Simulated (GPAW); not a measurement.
# Energy loss in Si at growing momentum

Si, cubic, space group Fd3̄m (No. 227); a = 5.427 Å. GPAW computed the loss function with PBE in the random-phase approximation, with local fields, on 15 × 15 × 15 k-points and with Lorentzian lines of 0.40 eV full width. Each curve belongs to one momentum that the fast electron hands over, and is widened by a Gaussian of 0.8 eV, much as a spectrometer would do.

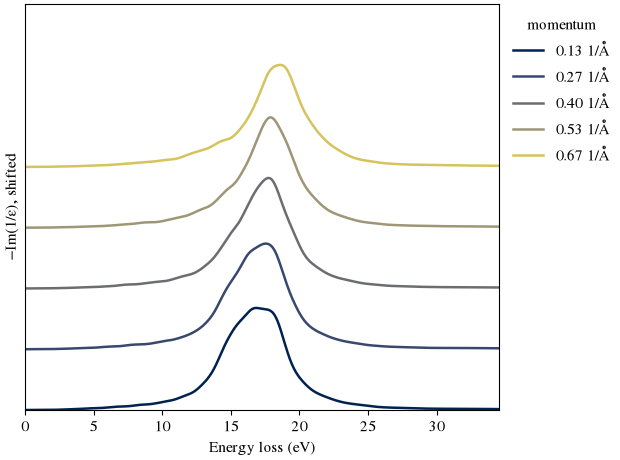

```
momentum (1/Å)  highest point (eV)  its height
          0.13                16.9        3.47
          0.27                17.6        3.59
          0.40                17.8        3.76
          0.53                17.9        3.75
          0.67                18.6        3.47
```

The highest point moves up with momentum, from 16.9 to 18.6 eV. The momentum points along a body diagonal of the cube.

The run also holds a curve at 0.80 1/Å, not shown here.

The crystal structure behind this run, an ordinary form of Si, was measured under non-ambient conditions.

Measured cost of this study's runs, whether or not they are used above (GPAW, PBE, Si, 2 atoms, cutoff 500 eV), all on 1 thread of Arm Neoverse V1, shared host:

| run | k-mesh | local-field cutoff | wall time |
| --- | --- | --- | --- |
| SCF | 9×9×9 | – | 4.6 s |
| states at fixed density | 15×15×15 | – | 1.8 min |
| loss spectrum | 15×15×15 | 60 eV | 1.7 min |

Each time is that of one step. Some steps read the files of earlier runs, which need not all be listed here.
